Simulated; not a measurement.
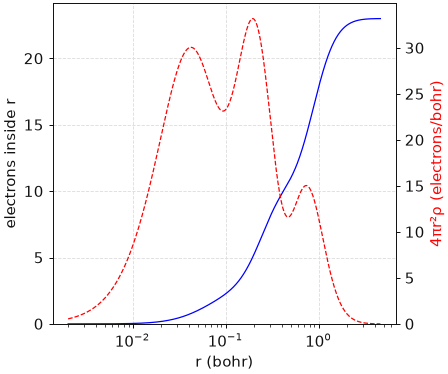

The manganese ion Mn²⁺; electrons: [Ar] 3d5 (high spin). Method: scalar-relativistic Kohn-Sham, RPBE, spin-polarised, spherical densities, point nucleus; computed with the in-house radial solver.

The plot shows the number of electrons inside radius r (solid) and the radial density 4πr²ρ (dashed).

### What does the plot show?

The count levels off at 23 electrons. Half of them lie within 0.543 bohr, 90 % within 1.35 bohr and 99 % within 2.38 bohr. The radial density has minima at 0.0938 and 0.468 bohr, where the count stands at 2.1 and 10.6; these part the shells that the density resolves.

Cost: the run behind this took 0.2 s (wall time) on one thread (processor not recorded).
